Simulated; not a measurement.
# Neighbours in In₂CdO₄, shell by shell

In₂CdO₄ (space group Fd3̄m, No. 227); a = 9.203 Å. Cell and atoms were relaxed with r²SCAN.

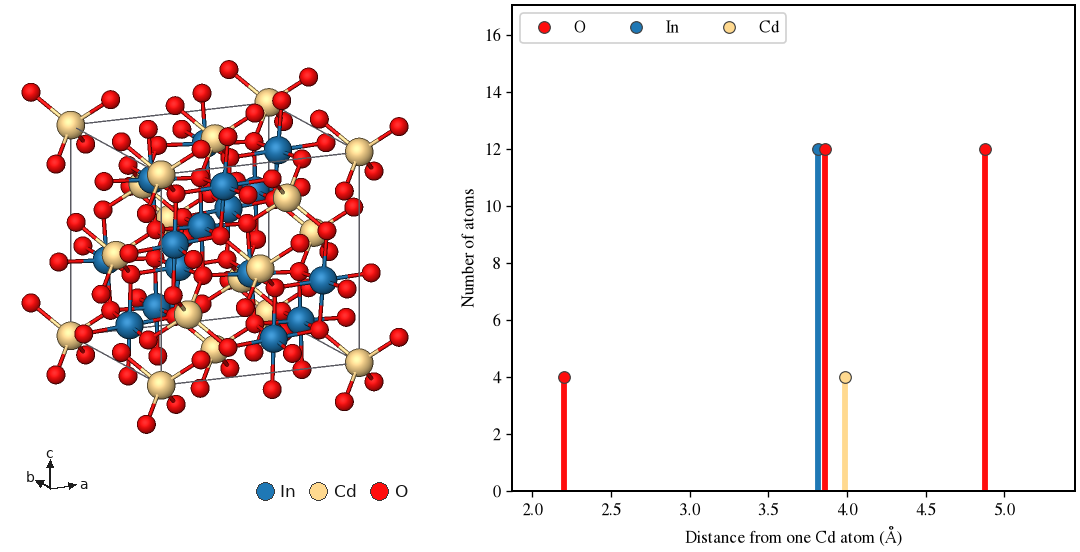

Counting outward from one Cd, the atoms come in shells: 4 O at 2.20 Å, 12 In at 3.82 Å, 12 O at 3.86 Å and 4 Cd at 3.98 Å. A pair distribution function has its peaks at these distances, each broadened by the atoms' motion. The nearest other Cd atoms lie 3.98 Å away, 1.81 times as far as the first shell.

| distance (Å) | element | atoms |
| --- | --- | --- |
| 2.202 | O | 4 |
| 3.815 | In | 12 |
| 3.857 | O | 12 |
| 3.985 | Cd | 4 |
| 4.878 | O | 12 |

Measured cost: 28 s on 4 threads of Arm Neoverse N1, shared host (cell relaxation, r2SCAN, CdIn2O4, 14 atoms, k-mesh 5×5×5, cutoff 500 eV).
